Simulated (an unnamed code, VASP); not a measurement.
# Cross-check of AlAs between VASP and the unnamed code

Wanted: the spread between two codes on one cell, functional and k mesh.

Method: plane waves, with VASP 6.6.1 beside it; zone-centre phonons at PBE, in the unnamed code.

### Step 1. Set-up

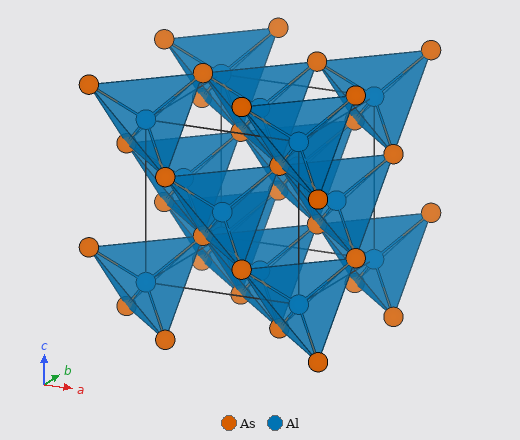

Start, viewed from a free direction; arsenic orange, aluminium blue. This picture shows the conventional cell, with its axes. Some periodic images of atoms are drawn too.

### Step 2. VASP: zone-centre phonons, PBE

Second derivatives magnify differences that forces hide, and they need a tight electronic threshold.

Lines of VASP's logs that name or quote its potential files are left out.

INCAR reads:

```
SYSTEM = AlAs
PREC = Accurate
ENCUT = 450
EDIFF = 1E-08
NELM = 100
ISMEAR = 0
SIGMA = 0.03
LREAL = .FALSE.
ALGO = Normal
GGA = PE
NBANDS = 10
LORBIT = 11
LWAVE = .FALSE.
LCHARG = .FALSE.
KPAR = 8
IBRION = 8
LEPSILON = .TRUE.
LPEAD = .TRUE.
ISIF = 2
```

POSCAR reads:

```
AlAs
1.0
    0.0000000000      2.8662831273      2.8662831273
    2.8662831273      0.0000000000      2.8662831273
    2.8662831273      2.8662831273      0.0000000000
As Al
1 1
Direct
    0.7500000000      0.7500000000      0.7500000000
    0.0000000000      0.0000000000      0.0000000000
```

KPOINTS reads:

```
Automatic mesh
0
Gamma
10 10 10
0 0 0
```

The projector-augmented-wave data sets are As and Al (PBE family, release 64).

On the command line:

```sh
> mpirun -np 8 vasp_std
```

Numbers of over 12 decimals in the logs are rounded to 6 here.

The log of the run:

```text
[banner, memory and clock lines left out]
running    8 mpi-ranks, on    1 nodes
 distrk:  each k-point on    1 cores,    8 groups
 distr:  one band on    1 cores,    1 groups

 POSCAR found type information on POSCAR AsAl
 POSCAR found :  2 types and       2 ions
|                                                                             |
|           W    W    AA    RRRRR   N    N  II  N    N   GGGG   !!!           |
|           W    W   A  A   R    R  NN   N  II  NN   N  G    G  !!!           |
|           W    W  A    A  R    R  N N  N  II  N N  N  G       !!!           |
|           W WW W  AAAAAA  RRRRR   N  N N  II  N  N N  G  GGG   !            |
|           WW  WW  A    A  R   R   N   NN  II  N   NN  G    G                |
|           W    W  A    A  R    R  N    N  II  N    N   GGGG   !!!           |
|                                                                             |
|     For optimal performance we recommend to set                             |
|       NCORE = 2 up to number-of-cores-per-socket                            |
|     NCORE specifies how many cores store one orbital (NPAR=cpu/NCORE).      |
|     This setting can greatly improve the performance of VASP for DFT.       |
|     The default, NCORE=1 might be grossly inefficient on modern             |
|     multi-core architectures or massively parallel machines. Do your        |
|     Unfortunately you need to use the default for GW and RPA                |
|     calculations (for HF NCORE is supported but not extensively tested      |
|     yet).                                                                   |
|                                                                             |

 LDA part: xc-table for (Slater+PW92), standard interpolation
 POSCAR, INCAR and KPOINTS ok, starting setup
 FFT: planning ... GRIDC
 FFT: planning ... GRID_SOFT
 FFT: planning ... GRID
 WAVECAR not read
 entering main loop
       N       E                     dE             d eps       ncg     rms          rms(c)
DAV:   1     0.123242748373E+02    0.12324E+02   -0.28140E+03   948   0.528E+02
DAV:   2    -0.877334503755E+01   -0.21098E+02   -0.19738E+02  1284   0.836E+01
DAV:   3    -0.959683438832E+01   -0.82349E+00   -0.82268E+00  1144   0.175E+01
DAV:   4    -0.960301740674E+01   -0.61830E-02   -0.61821E-02  1122   0.184E+00
DAV:   5    -0.960312946221E+01   -0.11206E-03   -0.11205E-03  1140   0.238E-01    0.311E+00
DAV:   6    -0.941739973710E+01    0.18573E+00   -0.35937E-01  1006   0.230E+00    0.180E+00
DAV:   7    -0.938751960566E+01    0.29880E-01   -0.16420E-01  1110   0.170E+00    0.670E-01
DAV:   8    -0.938811728340E+01   -0.59768E-03   -0.11287E-02  1002   0.528E-01    0.112E-01
DAV:   9    -0.938823207374E+01   -0.11479E-03   -0.41186E-04  1108   0.124E-01    0.644E-02
DAV:  10    -0.938837799145E+01   -0.14592E-03   -0.21727E-04  1046   0.843E-02    0.886E-03
DAV:  11    -0.938837969116E+01   -0.16997E-05   -0.24580E-05  1150   0.208E-02    0.657E-03
DAV:  12    -0.938837969819E+01   -0.70264E-08   -0.15240E-06  1048   0.717E-03    0.287E-03
DAV:  13    -0.938837982510E+01   -0.12691E-06   -0.69536E-07  1040   0.375E-03    0.143E-03
DAV:  14    -0.938837981374E+01    0.11357E-07   -0.31789E-08  1060   0.966E-04    0.582E-04
DAV:  15    -0.938837982150E+01   -0.77592E-08   -0.41126E-09   538   0.314E-04
   1 F= -.93883798E+01 E0= -.93883798E+01  d E =-.159568E-18
 Linear response reoptimize wavefunctions to high precision
DAV:   1    -0.938837982532E+01   -0.38177E-08   -0.60423E-10   786   0.144E-04
DAV:   2    -0.938837982529E+01    0.22965E-10   -0.55297E-11   526   0.487E-05
 Linear response to external field (no local field effect), progress :
  Direction:   1
       N       E                     dE             d eps       ncg     rms          rms(c)
RMM:   1    -0.138814047552E+01   -0.13881E+01   -0.59743E+00   547   0.356E+00
RMM:   2    -0.142365061609E+01   -0.35510E-01   -0.15220E-02   564   0.641E-01
RMM:   3    -0.142377167754E+01   -0.12106E-03   -0.21566E-04   564   0.803E-02
RMM:   4    -0.142377382582E+01   -0.21483E-05   -0.77231E-06   564   0.150E-02
RMM:   5    -0.142377391809E+01   -0.92272E-07   -0.38698E-07   564   0.335E-03
RMM:   6    -0.142377392000E+01   -0.19128E-08   -0.15112E-08   554   0.760E-04
 change of polarisation eV/A/(eV/A) component  1 :     2.848     1.580     0.317
 dielectric tensor                  component  1 :    11.941     6.070     1.216
 Linear response to external field (no local field effect), progress :
  Direction:   2
       N       E                     dE             d eps       ncg     rms          rms(c)
RMM:   1    -0.146271870176E+01   -0.14627E+01   -0.62917E+00   561   0.364E+00
RMM:   2    -0.149950868850E+01   -0.36790E-01   -0.17715E-02   564   0.673E-01
RMM:   3    -0.149964852869E+01   -0.13984E-03   -0.23487E-04   564   0.838E-02
RMM:   4    -0.149965092772E+01   -0.23990E-05   -0.85515E-06   564   0.153E-02
RMM:   5    -0.149965100794E+01   -0.80219E-07   -0.39801E-07   564   0.337E-03
RMM:   6    -0.149965101065E+01   -0.27141E-08   -0.91298E-09   553   0.762E-04
 change of polarisation eV/A/(eV/A) component  2 :     1.580     2.999    -0.417
 dielectric tensor                  component  2 :     6.070    12.524    -1.602
 Linear response to external field (no local field effect), progress :
  Direction:   3
[...]
RMM:   5    -0.122151653453E+01   -0.24455E-01   -0.15373E-03  5244   0.245E-01    0.270E-02
RMM:   6    -0.122237245710E+01   -0.85592E-03   -0.58425E-05  6437   0.391E-02    0.160E-02
RMM:   7    -0.122369513045E+01   -0.13227E-02   -0.27005E-05  5640   0.302E-02    0.193E-03
RMM:   8    -0.122372472869E+01   -0.29598E-04   -0.12509E-06  6295   0.388E-03    0.630E-04
RMM:   9    -0.122372192226E+01    0.28064E-05   -0.40774E-08  6154   0.190E-03    0.132E-04
RMM:  10    -0.122372507494E+01   -0.31527E-05    0.16218E-07  6293   0.393E-04    0.828E-05
RMM:  11    -0.122372224966E+01    0.28253E-05    0.34929E-07  5883   0.112E-04    0.110E-05
RMM:  12    -0.122372273994E+01   -0.49029E-06    0.57103E-07  4110   0.357E-05    0.550E-06
 change of polarisation eV/A/(eV/A) component  1 :     2.206     0.620     0.358
 dielectric tensor                  component  1 :     9.475     2.381     1.375
 Linear response to external field, progress :
  Direction:   2
       N       E                     dE             d eps       ncg     rms          rms(c)
RMM:   1    -0.114580915432E+01   -0.11458E+01   -0.48471E+00  1957   0.325E+00
RMM:   2    -0.117613806029E+01   -0.30329E-01   -0.13216E-02  2052   0.588E-01    0.149E+00
RMM:   3    -0.113743108917E+01    0.38707E-01   -0.34610E-02  5132   0.854E-01    0.847E-01
RMM:   4    -0.119706163919E+01   -0.59631E-01   -0.38661E-02  7287   0.966E-01    0.168E-01
RMM:   5    -0.122151659366E+01   -0.24455E-01   -0.15382E-03  5243   0.245E-01    0.270E-02
RMM:   6    -0.122237254498E+01   -0.85595E-03   -0.58646E-05  6437   0.391E-02    0.160E-02
RMM:   7    -0.122369511874E+01   -0.13226E-02   -0.27029E-05  5637   0.302E-02    0.193E-03
RMM:   8    -0.122372468872E+01   -0.29570E-04   -0.12715E-06  6300   0.389E-03    0.630E-04
RMM:   9    -0.122372180571E+01    0.28830E-05   -0.81732E-08  6158   0.190E-03    0.132E-04
RMM:  10    -0.122372499617E+01   -0.31905E-05    0.33560E-08  6305   0.394E-04    0.826E-05
RMM:  11    -0.122372229058E+01    0.27056E-05   -0.46523E-08  5881   0.109E-04    0.137E-05
RMM:  12    -0.122372271986E+01   -0.42927E-06   -0.61468E-08  4119   0.362E-05    0.555E-06
 change of polarisation eV/A/(eV/A) component  2 :     0.550     2.206     0.345
 dielectric tensor                  component  2 :     2.114     9.475     1.324
 Linear response to external field, progress :
  Direction:   3
       N       E                     dE             d eps       ncg     rms          rms(c)
RMM:   1    -0.114549081153E+01   -0.11455E+01   -0.48439E+00  1957   0.325E+00
RMM:   2    -0.117613720355E+01   -0.30646E-01   -0.13247E-02  2052   0.589E-01    0.149E+00
RMM:   3    -0.113743042967E+01    0.38707E-01   -0.34621E-02  5132   0.854E-01    0.847E-01
RMM:   4    -0.119705994579E+01   -0.59630E-01   -0.38666E-02  7278   0.966E-01    0.168E-01
RMM:   5    -0.122151711601E+01   -0.24457E-01   -0.15372E-03  5243   0.245E-01    0.270E-02
RMM:   6    -0.122237215445E+01   -0.85504E-03   -0.58370E-05  6431   0.391E-02    0.160E-02
RMM:   7    -0.122369510752E+01   -0.13230E-02   -0.26961E-05  5640   0.302E-02    0.193E-03
RMM:   8    -0.122372468119E+01   -0.29574E-04   -0.12501E-06  6294   0.389E-03    0.630E-04
RMM:   9    -0.122372179765E+01    0.28835E-05   -0.53140E-08  6151   0.190E-03    0.132E-04
RMM:  10    -0.122372498749E+01   -0.31898E-05    0.42216E-08  6300   0.394E-04    0.826E-05
RMM:  11    -0.122372227508E+01    0.27124E-05   -0.13770E-07  5869   0.110E-04    0.135E-05
RMM:  12    -0.122372270589E+01   -0.43080E-06   -0.57004E-08  4128   0.365E-05    0.551E-06
 change of polarisation eV/A/(eV/A) component  3 :     0.451     0.527     2.206
 dielectric tensor                  component  3 :     1.733     2.023     9.475
 Linear response DOF=           2
 Linear response progress:
  Degree of freedom:   1/  2
       N       E                     dE             d eps       ncg     rms          rms(c)
RMM:   1    -0.446011689780E-01   -0.44601E-01    0.88097E-02  7747   0.116E+00
RMM:   2    -0.447936238265E-01   -0.19245E-03   -0.98136E-04  5441   0.192E-01    0.832E-02
RMM:   3    -0.449685621380E-01   -0.17494E-03   -0.89060E-05  5632   0.403E-02    0.484E-02
RMM:   4    -0.453992511219E-01   -0.43069E-03   -0.72647E-05  5522   0.380E-02    0.619E-03
RMM:   5    -0.453969103294E-01    0.23408E-05   -0.58600E-06  5782   0.764E-03    0.222E-03
RMM:   6    -0.453898014392E-01    0.71089E-05   -0.56956E-08  5964   0.109E-03    0.131E-03
RMM:   7    -0.453858611052E-01    0.39403E-05   -0.17597E-08  5667   0.916E-04    0.880E-05
RMM:   8    -0.453858966820E-01   -0.35577E-07    0.72565E-09  5953   0.183E-04    0.669E-05
RMM:   9    -0.453861399923E-01   -0.24331E-06    0.32954E-08  5847   0.784E-05    0.885E-06
RMM:  10    -0.453861594480E-01   -0.19456E-07    0.47020E-08  6257   0.157E-05    0.534E-06
RMM:  11    -0.453861657302E-01   -0.62822E-08    0.52513E-08  5862   0.949E-06    0.108E-06
 first order change of Fermi-energy   0.45982E-03
 force on displaced ion       1 direction 1 :  -8.726  -0.000  -0.000
 Born effective charge ion    1 direction 1 :  -2.152   0.000   0.000
 Linear response progress:
  Degree of freedom:   2/  2
       N       E                     dE             d eps       ncg     rms          rms(c)
RMM:   1    -0.700205233940E-02   -0.70021E-02    0.16976E-03  8185   0.538E-01
RMM:   2    -0.593239447899E-02    0.10697E-02   -0.60434E-04  5324   0.138E-01    0.453E-02
RMM:   3    -0.585012090420E-02    0.82274E-04   -0.23257E-05  5585   0.315E-02    0.286E-02
RMM:   4    -0.578511475012E-02    0.65006E-04   -0.48180E-05  5354   0.310E-02    0.213E-03
RMM:   5    -0.577233455626E-02    0.12780E-04   -0.28590E-06  5752   0.391E-03    0.104E-03
RMM:   6    -0.576660830344E-02    0.57263E-05   -0.70051E-07  5618   0.170E-03    0.363E-04
RMM:   7    -0.576595071580E-02    0.65759E-06   -0.22429E-07  5737   0.525E-04    0.110E-04
RMM:   8    -0.576586118161E-02    0.89534E-07   -0.30465E-08  5803   0.157E-04    0.315E-05
RMM:   9    -0.576583890711E-02    0.22274E-07    0.21287E-08  5878   0.510E-05    0.637E-06
RMM:  10    -0.576582860958E-02    0.10298E-07   -0.14287E-08  5988   0.149E-05    0.163E-06
RMM:  11    -0.576583254218E-02   -0.39326E-08   -0.23171E-08  6278   0.557E-06    0.850E-07
 first order change of Fermi-energy  -0.18867E-03
 force on displaced ion       2 direction 1 :  -8.727  -0.000  -0.000
 Born effective charge ion    2 direction 1 :   2.151   0.000   0.000
 Born effective charges drift removed
 Linear response finished
```

From OUTCAR (step 2):

```text
ion  position               nearest neighbor table
   1  0.750  0.750  0.750-   2 2.48   2 2.48   2 2.48   2 2.48
   2  0.000  0.000  0.000-   1 2.48   1 2.48   1 2.48   1 2.48

  LATTYP: Found a face centered cubic cell.
 ALAT       =     5.7325662546

 Subroutine GETGRP returns: Found 24 space group operations
 (whereof 24 operations were pure point group operations)

The static configuration has the point symmetry T_d .

 Found     47 irreducible k-points:

   k-points           NKPTS =     47   k-points in BZ     NKDIM =     47   number of bands    NBANDS=     10

   dimension x,y,z NGX =    28 NGY =   28 NGZ =   28
   dimension x,y,z NGXF=    56 NGYF=   56 NGZF=   56

   ENCUT  =  450.0 eV  33.07 Ry    5.75 a.u.   7.01  7.01  7.01*2*pi/ulx,y,z

   NELECT =       8.0000    total number of electrons

 k-points in reciprocal lattice and weights: Automatic mesh
   0.00000000  0.00000000  0.00000000       0.001
   0.10000000  0.00000000  0.00000000       0.008
   0.20000000  0.00000000  0.00000000       0.008
   0.30000000  0.00000000  0.00000000       0.008
   0.40000000  0.00000000  0.00000000       0.008
   0.50000000  0.00000000  0.00000000       0.004
   0.10000000  0.10000000  0.00000000       0.006
   0.20000000  0.10000000  0.00000000       0.024
   0.30000000  0.10000000  0.00000000       0.024
[...]
-0.30000000  0.40000000  0.20000000       0.024
  -0.30000000  0.50000000  0.20000000       0.012

 average (electrostatic) potential at core
       1 -49.9036       2 -76.5561

  Total        0.0021182      0.0021182      0.0021182      0.0000000      0.0000000      0.0000000
  in kB        0.0720595      0.0720595      0.0720595      0.0000000      0.0000000      0.0000000
  external PRESSURE =       0.0720595 kB  Pullay stress =       0.0000000 kB

  energy-cutoff  :      450.00
  volume of cell :       47.10
      direct lattice vectors                 reciprocal lattice vectors
     0.000000000  2.866283127  2.866283127    -0.174441944  0.174441944  0.174441944
     2.866283127  0.000000000  2.866283127     0.174441944 -0.174441944  0.174441944
     2.866283127  2.866283127  0.000000000     0.174441944  0.174441944 -0.174441944

 POSITION                                       TOTAL-FORCE (eV/Angst)
 -----------------------------------------------------------------------------------
      4.29942      4.29942      4.29942        -0.000000     -0.000000      0.000000
      0.00000      0.00000      0.00000         0.000000      0.000000     -0.000000
 -----------------------------------------------------------------------------------
    total drift:                                0.000000      0.000000      0.000000

 MACROSCOPIC STATIC DIELECTRIC TENSOR (including local field effects in DFT)
 ------------------------------------------------------
           9.475294     0.000000     0.000000
           0.000000     9.475294     0.000000
           0.000000     0.000000     9.475294
 ------------------------------------------------------

 PIEZOELECTRIC TENSOR (including local field effects)  for field in x, y, z        (C/m^2)
          XX          YY          ZZ          XY          YZ          ZX
  --------------------------------------------------------------------------------
  x     0.00000     0.00000     0.00000    -0.00000     0.67507     0.00000
  y    -0.00000     0.00000    -0.00000     0.00000     0.00000     0.67507
  z     0.00000     0.00000     0.00000     0.67507     0.00000    -0.00000

 BORN EFFECTIVE CHARGES (including local field effects) (in |e|, cummulative output)
 ---------------------------------------------------------------------------------
 ion    1
    1    -2.15354     0.00000     0.00000
    2     0.00000    -2.15354    -0.00000
    3    -0.00000    -0.00000    -2.15354
 ion    2
    1     2.15354    -0.00000    -0.00000
    2    -0.00000     2.15354     0.00000
    3     0.00000     0.00000     2.15354

 Eigenvectors and eigenvalues of the dynamical matrix
 ----------------------------------------------------

   1 f  =   10.368913 THz    65.149800 2PiTHz  345.869700 cm-1    42.882358 meV
             X         Y         Z           dx          dy          dz
      4.299425  4.299425  4.299425    -0.514537    0.000000    0.000000
      0.000000  0.000000  0.000000     0.857468    0.000000    0.000000

   2 f  =   10.368913 THz    65.149800 2PiTHz  345.869700 cm-1    42.882358 meV
             X         Y         Z           dx          dy          dz
      4.299425  4.299425  4.299425     0.000000    0.514537    0.000000
      0.000000  0.000000  0.000000     0.000000   -0.857468    0.000000

   3 f  =   10.368913 THz    65.149800 2PiTHz  345.869700 cm-1    42.882358 meV
             X         Y         Z           dx          dy          dz
      4.299425  4.299425  4.299425     0.000000    0.000000   -0.514537
      0.000000  0.000000  0.000000     0.000000    0.000000    0.857468

   4 f/i=    0.000276 THz     0.001731 2PiTHz    0.009192 cm-1     0.001140 meV
             X         Y         Z           dx          dy          dz
      4.299425  4.299425  4.299425     0.000000   -0.857468    0.000000
      0.000000  0.000000  0.000000     0.000000   -0.514537    0.000000

   5 f/i=    0.000276 THz     0.001731 2PiTHz    0.009192 cm-1     0.001140 meV
             X         Y         Z           dx          dy          dz
      4.299425  4.299425  4.299425     0.000000    0.000000    0.857468
      0.000000  0.000000  0.000000     0.000000    0.000000    0.514537

   6 f/i=    0.000276 THz     0.001731 2PiTHz    0.009192 cm-1     0.001140 meV
             X         Y         Z           dx          dy          dz
      4.299425  4.299425  4.299425    -0.857468    0.000000    0.000000
      0.000000  0.000000  0.000000    -0.514537    0.000000    0.000000

 MACROSCOPIC STATIC DIELECTRIC TENSOR IONIC CONTRIBUTION
 ------------------------------------------------------
           2.041980    -0.000000    -0.000000
          -0.000000     2.041980     0.000000
          -0.000000     0.000000     2.041980
 ------------------------------------------------------

 ELASTIC MODULI CONTR FROM IONIC RELAXATION (kBar)
 Direction    XX          YY          ZZ          XY          YZ          ZX
 --------------------------------------------------------------------------------
 XX          -0.0000      0.0000      0.0000     -0.0000      0.0000     -0.0000
 YY           0.0000     -0.0000     -0.0000     -0.0000     -0.0000     -0.0000
 ZZ           0.0000     -0.0000     -0.0000      0.0000     -0.0000     -0.0000
 XY          -0.0000     -0.0000      0.0000   -184.3897      0.0000      0.0000
 YZ           0.0000     -0.0000     -0.0000      0.0000   -184.3897      0.0000
 ZX          -0.0000     -0.0000     -0.0000      0.0000      0.0000   -184.3897
 --------------------------------------------------------------------------------

 PIEZOELECTRIC TENSOR IONIC CONTR  for field in x, y, z        (C/m^2)
          XX          YY          ZZ          XY          YZ          ZX
  --------------------------------------------------------------------------------
  x     0.00000    -0.00000    -0.00000     0.00000    -0.57739     0.00000
  y    -0.00000    -0.00000    -0.00000    -0.00000     0.00000    -0.57739
  z    -0.00000    -0.00000     0.00000    -0.57739    -0.00000    -0.00000
```

[end of part 1 of 2]

[Lines on the potential files, build, host, timing and source positions are cut from VASP's logs without a mark.]

[Logs are printed without paths, hosts, clocks, repeated set-up lines and the standing remarks that a program may print on its own settings, such as how far it seeks lower states.]

[Hosts, paths, dates, database ids (printed as entryN), source tags and the programs' standing remarks are cut or masked in the printed files.]
